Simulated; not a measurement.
# ZrO2 (Cubic zirconia, Fm-3m): zone-centre modes under pressure

Aim: how do the optical modes of ZrO2 (Cubic zirconia, Fm-3m) move with volume?

Main program and level: unnamed code; DFT PBE, scalar-relativistic, plane waves, PAW; PAW set soft_1.

The database entry behind the starting cell differs from later determinations by our own check (about 0.5 % short), so it need not match the best structure at ambient conditions.

### Step 1. The starting structure

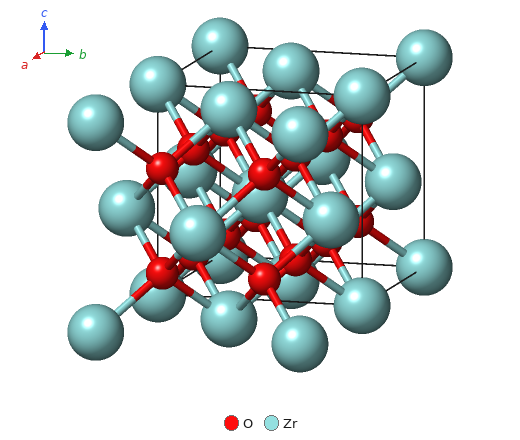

The cell as given, slightly off an axis (oxygen red, zirconium light teal). 2×1×1 cells are drawn. This picture shows the conventional cell, with its axes. Some periodic images of atoms are drawn too.

### Step 2. Bringing the structure to rest

Harmonic phonons are second derivatives at a point where the forces vanish, and they are wanted at zero stress, so atoms and cell are relaxed first.

The input, input.yaml:

```yaml
crystal:
  lattice:
    - [0.0, 2.535, 2.535]
    - [2.535, 0.0, 2.535]
    - [2.535, 2.535, 0.0]
  atoms:
    - { symbol: O, position: [0.25, 0.25, 0.25] }
    - { symbol: O, position: [0.75, 0.75, 0.75] }
    - { symbol: Zr, position: [0.0, 0.0, 0.0] }
kpoints:
  mp_grid: { grid: [8, 8, 8] }
hamiltonian:
  xc: pbe
  pseudopotentials: { kind: paw, paw: { folder: soft_1 } }
scf:
  occupations: { method: gaussian, width: 0.02 }
output:
  forces: true
  stress: true
  eigenvalues: true
relax:
  adjacent_minimum: "off"
  f_tol: 0.005
  max_steps: 80
  cell: { stress_tol: 0.05 }
```

Command:

```bash
dft run input.yaml --threads 4 --pin off --max-ram 10240MiB --backend cpu --events-out ev --progress --plain --runs-dir out
```

Numbers of over 12 decimals in the logs are rounded to 6 here.

The program printed:

```text
Engine: dft, x86_64-unknown-linux-gnu
Pseudopotentials: kind: paw
Pseudopotential: O, paw, valence charge 6, recommended cutoff 420 eV (normal), soft_1/O.paw
Pseudopotential: Zr, paw, valence charge 12, recommended cutoff 420 eV (normal), soft_1/Zr.paw
Functional definition: PBE
  parameter kappa = 0.804
  parameter beta = 0.066725
  exchange = pbe_x(kappa = kappa, mu = beta*pi^2/3)
  correlation = pbe_c(beta = beta)
Crystal: 3 atoms, lattice volume = 32.581 Å³
Basis set: ecut = 420 eV, 609 PW (Γ), exchange–correlation on 48×48×48 points (8 copies of the dense FFT grid, shifted against one another)
Bands: 16, of which v1, the nominal top of the filled ones, is band 12 counted from 1 (11 counted from 0)
Symmetry: 48 space group operations
Space group: Fm-3m (ITA 225), of the structure as read, at distance tolerance 3.2e-5 Å
k-points: 29 of 512
Non-local potential: O, projectors of the file, l = 0: 2, l = 1: 2, l = 2: 1
Non-local potential: Zr, projectors of the file, l = 0: 3, l = 1: 2, l = 2: 2, l = 3: 1
PAW form: soft (Blöchl's): semilocal exchange-correlation on the pseudo side does not see the compensation charge
PAW one-centre angular grid: O, 110 points (default); XC on 64 Gauss nodes
PAW one-centre angular grid: Zr, 590 points (default); XC on 64 Gauss nodes
Initial density: superposition of atomic densities (chi_scale 0.1, normalization cell, long waves kept (reshape's long-wave potential 0.00 eV rms))
Initial wavefunctions: pseudopotential atomic-orbital guess
Functional: x = pbe(κ = 0.804, μ = 0.219515), c = pbe(β = 0.066725)
SCF iter   1: F=—  HF=-5323.938005 eV  |F-HF|=—  |Δ(HF+E_count)|=         —  Δρ=6.08e-2  dr2=1.19e0  ethr=3.10e-3  ⟨swp⟩=6.0  Hψ=2246  notcnv=0
preconditioner: auto → none  [insulator: Δε(μ)=3.872 eV  Ē_g=17.547 eV  σ=0.020 eV  W_gap=1.00  n_scr=14 (ndim 8)  ℏωp=30.5 eV  f_vac=0.000  D(μ)=0.00/eV (n_scr^D=0)  ε∞_Penn≈4.0]
SCF iter   2: F=—  HF=-5323.796575 eV  |F-HF|=—  |Δ(HF+E_count)|=   1.41e-1  Δρ=2.56e-2  dr2=1.33e-1  ethr=3.10e-3  ⟨swp⟩=2.9  Hψ=1038  notcnv=0
SCF iter   3: F=—  HF=-5323.832483 eV  |F-HF|=—  |Δ(HF+E_count)|=   3.59e-2  Δρ=6.39e-3  dr2=1.22e-2  ethr=5.56e-4  ⟨swp⟩=2.0  Hψ=580  notcnv=0
SCF iter   4: F=—  HF=-5323.835795 eV  |F-HF|=—  |Δ(HF+E_count)|=   3.31e-3  Δρ=5.37e-4  dr2=4.13e-5  ethr=5.10e-5  ⟨swp⟩=2.1  Hψ=737  notcnv=0
SCF iter   5: F=—  HF=-5323.835753 eV  |F-HF|=—  |Δ(HF+E_count)|=   4.17e-5  Δρ=1.28e-4  dr2=1.40e-6  ethr=1.72e-7  ⟨swp⟩=2.2  Hψ=776  notcnv=0
SCF iter   6: F=-5323.835756 eV  HF=-5323.835756 eV  |F-HF|=7.19e-9  |Δ(HF+E_count)|=   2.23e-6  Δρ=9.34e-6  dr2=1.79e-8  ethr=4.17e-10  ⟨swp⟩=6.3  Hψ=2240  notcnv=0
SCF 1 converged in 6 iterations: F = -5323.835756 eV  dr2 = 1.79e-8
  greatest PAW one-centre occupation: 0.997 electrons in one spin orbital (limit 2), on the Zr atom at site 2 (counted from 0), in its partial waves of l = 0
relax step   1: F+E_penalty+E_count = -5323.83575558 eV  Δ(F+E_penalty+E_count) = +0.000e0 eV  max|allowed force component| = 3.084e-18 eV/Å  Δτ_max = 0.0000 Å  P = +6.753 GPa  Ω = 32.581 Å³  (6 SCF iters, dr2 threshold 1.00e-7 eV, accepted)
Crystal: 3 atoms, lattice volume = 33.588 Å³
Basis set: ecut = 420 eV, 645 PW (Γ), exchange–correlation on 48×48×48 points (8 copies of the dense FFT grid, shifted against one another)
Initial density: handed on by an earlier stage of this run
Initial wavefunctions: those handed on with the density
iter 1 solved again at ethr=3.16e-5 eV; its pass at ethr=3.10e-3 eV (dr2=7.58e-3 eV) is discarded
SCF iter   1: F=—  HF=-5323.852357 eV  |F-HF|=—  |Δ(HF+E_count)|=         —  Δρ=5.28e-3  dr2=7.45e-3  ethr=3.16e-5  ⟨swp⟩=1.0  Hψ=2984  notcnv=0
preconditioner: auto → none  [insulator: Δε(μ)=3.267 eV  Ē_g=17.103 eV  σ=0.020 eV  W_gap=1.00  n_scr=14 (ndim 8)  ℏωp=30.1 eV  f_vac=0.031  D(μ)=0.00/eV (n_scr^D=0)  ε∞_Penn≈4.1]
SCF iter   2: F=—  HF=-5323.851318 eV  |F-HF|=—  |Δ(HF+E_count)|=   1.04e-3  Δρ=3.11e-3  dr2=2.89e-3  ethr=3.10e-5  ⟨swp⟩=2.0  Hψ=813  notcnv=0
SCF iter   3: F=—  HF=-5323.850661 eV  |F-HF|=—  |Δ(HF+E_count)|=   6.57e-4  Δρ=7.97e-4  dr2=2.13e-4  ethr=1.20e-5  ⟨swp⟩=2.0  Hψ=759  notcnv=0
SCF iter   4: F=—  HF=-5323.850574 eV  |F-HF|=—  |Δ(HF+E_count)|=   8.77e-5  Δρ=2.19e-4  dr2=1.44e-5  ethr=8.89e-7  ⟨swp⟩=2.0  Hψ=635  notcnv=0
SCF iter   5: F=-5323.850584 eV  HF=-5323.850583 eV  |F-HF|=1.71e-7  |Δ(HF+E_count)|=   9.83e-6  Δρ=2.53e-5  dr2=1.39e-7  ethr=1.25e-9  ⟨swp⟩=4.3  Hψ=2221  notcnv=0
SCF 2 converged in 5 iterations: F = -5323.850584 eV  dr2 = 1.39e-7
relax step   2: F+E_penalty+E_count = -5323.85058355 eV  Δ(F+E_penalty+E_count) = -1.483e-2 eV  max|allowed force component| = 6.168e-18 eV/Å  Δτ_max = 0.0000 Å  P = -0.983 GPa  Ω = 33.588 Å³  energy of the carried Pulay correction = -2.710e-3 eV  (5 SCF iters, dr2 threshold 3.00e-7 eV, accepted)
Crystal: 3 atoms, lattice volume = 33.457 Å³
iter 1 solved again at ethr=5.85e-7 eV; its pass at ethr=3.10e-3 eV (dr2=1.40e-4 eV) is discarded
SCF iter   1: F=—  HF=-5323.851482 eV  |F-HF|=—  |Δ(HF+E_count)|=         —  Δρ=6.68e-4  dr2=1.16e-4  ethr=5.85e-7  ⟨swp⟩=2.1  Hψ=2693  notcnv=0
preconditioner: auto → none  [insulator: Δε(μ)=3.328 eV  Ē_g=17.148 eV  σ=0.020 eV  W_gap=1.00  n_scr=14 (ndim 8)  ℏωp=30.1 eV  f_vac=0.027  D(μ)=0.00/eV (n_scr^D=0)  ε∞_Penn≈4.1]
SCF iter   2: F=—  HF=-5323.851362 eV  |F-HF|=—  |Δ(HF+E_count)|=   1.19e-4  Δρ=3.93e-4  dr2=4.67e-5  ethr=4.82e-7  ⟨swp⟩=2.0  Hψ=696  notcnv=0
SCF iter   3: F=—  HF=-5323.851351 eV  |F-HF|=—  |Δ(HF+E_count)|=   1.10e-5  Δρ=9.51e-5  dr2=2.94e-6  ethr=1.95e-7  ⟨swp⟩=2.0  Hψ=642  notcnv=0
SCF iter   4: F=-5323.851351 eV  HF=-5323.851351 eV  |F-HF|=6.88e-8  |Δ(HF+E_count)|=   4.77e-8  Δρ=2.46e-5  dr2=1.74e-7  ethr=1.25e-9  ⟨swp⟩=3.0  Hψ=1847  notcnv=0
SCF 3 converged in 4 iterations: F = -5323.851351 eV  dr2 = 1.74e-7
relax step   3: F+E_penalty+E_count = -5323.85135115 eV  Δ(F+E_penalty+E_count) = -7.676e-4 eV  max|allowed force component| = 9.252e-18 eV/Å  Δτ_max = 0.0000 Å  P = -0.037 GPa  Ω = 33.457 Å³  energy of the carried Pulay correction = -2.361e-3 eV  (4 SCF iters, dr2 threshold 3.00e-7 eV, accepted)
[...]
relax step   4: F+E_penalty+E_count = -5323.85421630 eV  Δ(F+E_penalty+E_count) = -2.865e-3 eV  max|allowed force component| = 1.156e-17 eV/Å  Δτ_max = 0.0000 Å  P = +0.120 GPa  Ω = 33.457 Å³  stress off target by 1.20e-1 GPa  SCF on the basis re-selected at this cell (its energy is not comparable with the rows above)  (6 SCF iters)
[...]
relax step   5: F+E_penalty+E_count = -5323.85417883 eV  Δ(F+E_penalty+E_count) = +3.747e-5 eV  max|allowed force component| = 1.079e-17 eV/Å  Δτ_max = 0.0000 Å  P = +0.002 GPa  Ω = 33.474 Å³  energy of the carried Pulay correction = -4.379e-5 eV  (4 SCF iters, dr2 threshold 3.61e-8 eV, accepted)
iter 1 solved again at ethr=2.87e-8 eV; its pass at ethr=3.10e-3 eV (dr2=6.88e-6 eV) is discarded
SCF iter   1: F=—  HF=-5323.854235 eV  |F-HF|=—  |Δ(HF+E_count)|=         —  Δρ=1.24e-5  dr2=1.53e-8  ethr=2.87e-8  ⟨swp⟩=3.4  Hψ=3838  notcnv=0
preconditioner: auto → none  [insulator: Δε(μ)=3.320 eV  Ē_g=17.143 eV  σ=0.020 eV  W_gap=1.00  n_scr=14 (ndim 8)  ℏωp=30.1 eV  f_vac=0.025  D(μ)=0.00/eV (n_scr^D=0)  ε∞_Penn≈4.1]
SCF iter   2: F=—  HF=-5323.854336 eV  |F-HF|=—  |Δ(HF+E_count)|=   1.01e-4  Δρ=9.73e-6  dr2=1.48e-8  ethr=6.38e-11  ⟨swp⟩=3.2  Hψ=993  notcnv=0
SCF iter   3: F=—  HF=-5323.854336 eV  |F-HF|=—  |Δ(HF+E_count)|=  9.57e-10  Δρ=4.23e-6  dr2=1.87e-9  ethr=6.17e-11  ⟨swp⟩=2.0  Hψ=656  notcnv=0
SCF iter   4: F=—  HF=-5323.854336 eV  |F-HF|=—  |Δ(HF+E_count)|=   1.96e-9  Δρ=1.69e-6  dr2=6.18e-10  ethr=7.80e-12  ⟨swp⟩=2.0  Hψ=685  notcnv=0
SCF iter   5: F=—  HF=-5323.854336 eV  |F-HF|=—  |Δ(HF+E_count)|=  1.26e-10  Δρ=3.86e-7  dr2=4.29e-11  ethr=2.57e-12  ⟨swp⟩=2.5  Hψ=661  notcnv=0
SCF iter   6: F=-5323.854336 eV  HF=-5323.854336 eV  |F-HF|=0.00e0  |Δ(HF+E_count)|=  9.09e-13  Δρ=7.81e-8  dr2=1.50e-12  ethr=1.00e-12  ⟨swp⟩=5.8  Hψ=1872  notcnv=0
SCF 6 converged in 6 iterations: F = -5323.854336 eV  dr2 = 1.50e-12
relax step   6: F+E_penalty+E_count = -5323.85433621 eV  Δ(F+E_penalty+E_count) = -1.574e-4 eV  max|allowed force component| = 7.324e-18 eV/Å  Δτ_max = 0.0000 Å  P = +0.004 GPa  Ω = 33.474 Å³  stress off target by 3.98e-3 GPa  SCF on the basis re-selected at this cell (its energy is not comparable with the rows above)  (6 SCF iters)
basis re-selected at this cell: Δ(F+E_penalty+E_count) = -1.574e-4 eV, ΔP = +0.002 GPa vs the last step (what re-selecting the basis moved, of the pressure what is left beyond the Pulay correction that the steps carried, after the strain that the cell walked since its last selection, with what the two solves' SCF thresholds leave and, on support functions, any second-order correction that the steps lacked; it is no m [...]
SCF converged after 6 iterations
Free energy (F): -5323.854336 eV
Harris-Foulkes:  -5323.854336 eV  (|F-HF|=0.00e0)
Internal energy: -5323.854336 eV  (E = F + TS)
E sigma→0 (E₀):  -5323.854336 eV
Fermi energy:    13.516341 eV
--- Per-component energies (eV) ---
  E_band       = -67.859850
  E_kinetic    = 654.971257
  E_local      = -1123.667723  (includes V_loc(G=0)·N_el)
  E_nonlocal   = 175.906564
  E_hartree    = 386.607048
  E_xc         = -300.066329
  E_vxc        = -368.386237  (∫ρ·V_xc dr)
  E_paw        = -3288.409581  (= ΣΔE_a)
  E_vpaw       = -179.899365  (= ΣTr[D̂ρ^β])
  E_aug_tail   = 0.001541  (compensation charges beyond the density's cutoff)
  E_ewald      = -1829.197113
  E_smearing   = -0.000000  (= −TS)
  E_closure    = 0.000000  (closes the sum)
  Σ components = -5323.854336   (vs F -5323.854336, Δ=0.00e0)
--- Forces (eV/Å), atoms counted from 1 ---
  atom   1  O     -0.00000000     0.00000000    -0.00000000
  atom   2  O      0.00000000     0.00000000     0.00000000
  atom   3  Zr    -0.00000000     0.00000000     0.00000000
  max |Σ_I F_I| component: 4.63e-18 eV/Å
--- Stress (GPa, compression-positive) ---
        0.003982      -0.000000      -0.000000
       -0.000000       0.003982      -0.000000
       -0.000000      -0.000000       0.003982
  P = ⅓ Tr σ = 0.0040 GPa (0.040 kbar)
--- Band table (eV; the first three rows and the last of 29) ---
  k-point 0: bands = [... 8 lower, 6.7125, 11.3288, 11.3288, 11.3288, 15.1764, 15.1764, 18.3202, 21.0377]
  k-point 1: bands = [... 8 lower, 7.1193, 10.9620, 11.0564, 11.0564, 15.4514, 15.4514, 18.7897, 20.5389]
  k-point 2: bands = [... 8 lower, 8.0823, 10.2314, 10.5745, 10.5745, 15.8469, 15.8469, 18.5717, 20.4058]
  k-point 28: bands = [... 8 lower, 9.5041, 9.5041, 10.4952, 11.6588, 16.2335, 16.3612, 18.0138, 18.0138]
--- Relaxed structure (4 steps of the walk, 4 accepted, 2 SCFs on fresh bases) ---
  F+E_penalty+E_count = -5323.85433621 eV   max|allowed force component| = 7.324e-18 eV/Å   (the final SCF, on the basis selected at the relaxed cell)
  cell:  # Å, volume = 33.4736 Å³
    - [0, 2.557942, 2.557942]
    - [2.557942, 0, 2.557942]
    - [2.557942, 2.557942, 0]
  atoms:
    - { symbol: O, position: [0.250000, 0.250000, 0.250000] }
    - { symbol: O, position: [0.75, 0.75, 0.75] }
    - { symbol: Zr, position: [0, 0, 0] }
```

Elapsed: 1.8 s, on 4 threads of INTEL XEON PLATINUM 8581C at 2.30GHz (Emerald Rapids), shared host; peak memory 0.37 GiB.

Relaxation path:

| step | energy less that of the first step (eV) | largest force component (eV/Å) | pressure (GPa) | volume (Å³) |
| --- | --- | --- | --- | --- |
| 1 | 0.0000 | 0.0000 | 6.75 | 32.58 |
| 2 | -0.0148 | 0.0000 | -0.98 | 33.59 |
| 3 | -0.0156 | 0.0000 | -0.04 | 33.46 |
| 4* | -0.0185 | 0.0000 | 0.12 | 33.46 |
| 5 | -0.0184 | 0.0000 | 0.00 | 33.47 |
| 6* | -0.0186 | 0.0000 | 0.00 | 33.47 |

Relaxation steps marked * repeat the geometry before them on a plane-wave basis chosen anew for their cell, so energy and pressure can jump there.

Forces are held to the 48 operations that the run works with; a distortion that breaks them can't arise in this run.

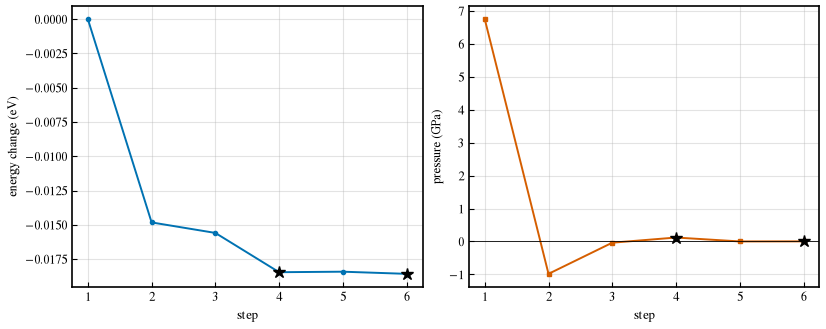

Energy and pressure along the relaxation. Stars mark steps on a basis chosen anew.

| conventional cell, symmetrised | before | after | change |
| --- | --- | --- | --- |
| a (Å) | 5.070 | 5.116 | +0.9 % |
| b (Å) | 5.070 | 5.116 | +0.9 % |
| c (Å) | 5.070 | 5.116 | +0.9 % |
| volume (Å³/atom) | 10.86 | 11.16 | +2.7 % |

The relaxed structure:

```xyz
3
Lattice="0.0000 2.5579 2.5579 2.5579 0.0000 2.5579 2.5579 2.5579 0.0000" Properties=species:S:1:pos:R:3 pbc="T T T"
O     1.2790    1.2790    1.2790
O     3.8369    3.8369    3.8369
Zr    0.0000    0.0000    0.0000
```

This step gave:

```yaml
pressure: 0.003982 GPa
gap_on_the_k_mesh: 3.320 eV
volume_per_atom: 11.16 Å³
```

In this step the volume went from 10.86 to 11.16 Å³/atom.

### Step 3. Tight relaxation

Phonons need small forces and stress, so the relaxation is finished with tight tolerances on 8×8×8 k points.

input.yaml, the sections that differ from step 2:

```yaml
crystal:
  lattice:
    - [0.0, 2.5579416756, 2.5579416756]
    - [2.5579416756, 0.0, 2.5579416756]
    - [2.5579416756, 2.5579416756, 0.0]
  atoms:
    - { symbol: O, position: [0.25, 0.25, 0.25] }
    - { symbol: O, position: [0.75, 0.75, 0.75] }
    - { symbol: Zr, position: [0.0, 0.0, 0.0] }
scf:
  occupations: { method: fixed }
relax:
  adjacent_minimum: "off"
  f_tol: 0.001
  max_steps: 60
  cell: { stress_tol: 0.01 }
# kpoints, hamiltonian, output: as in step 2
```

The program printed:

```text
[...]
Crystal: 3 atoms, lattice volume = 33.474 Å³
Basis set: ecut = 420 eV, 645 PW (Γ), exchange–correlation on 50×50×50 points (8 copies of the dense FFT grid, shifted against one another)
Bands: 16, of which v1, the nominal top of the filled ones, is band 12 counted from 1 (11 counted from 0)
Symmetry: 48 space group operations
[...]
k-points: 29 of 512
[...]
--- Relaxed structure (1 steps of the walk, 1 accepted, 1 SCFs on fresh bases) ---
[...]
cell:  # Å, volume = 33.4736 Å³
    - [0.0, 2.5579416756, 2.5579416756]
    - [2.5579416756, 0.0, 2.5579416756]
    - [2.5579416756, 2.5579416756, 0.0]
  atoms:
    - { symbol: O, position: [0.25, 0.25, 0.25] }
    - { symbol: O, position: [0.75, 0.75, 0.75] }
    - { symbol: Zr, position: [0.0, 0.0, 0.0] }
[key lines of the parts left out:]
SCF converged after 7 iterations
Free energy (F): -5323.854336 eV
Fermi energy:    11.856216 eV
P = ⅓ Tr σ = 0.0040 GPa (0.040 kbar)
```

It took 1.3 s on 4 threads; peak memory 0.36 GiB.

Little changed from the start: no atom moved by 0.005 Å and no cell edge by 0.1 %.

Numbers from this step:

```yaml
pressure: 0.003980 GPa
```

The forces vanish by symmetry and the pressure is 0.004 GPa, within the tolerances set. The cell now holds 11.16 Å³/atom.

(Continued in part 2 of 3.)

[Logs are printed without paths, hosts, clocks, repeated set-up lines and the standing remarks that a program may print on its own settings, such as how far it seeks lower states.]

[Hosts, paths, dates, database ids (printed as entryN), source tags and the programs' standing remarks are cut or masked in the printed files.]
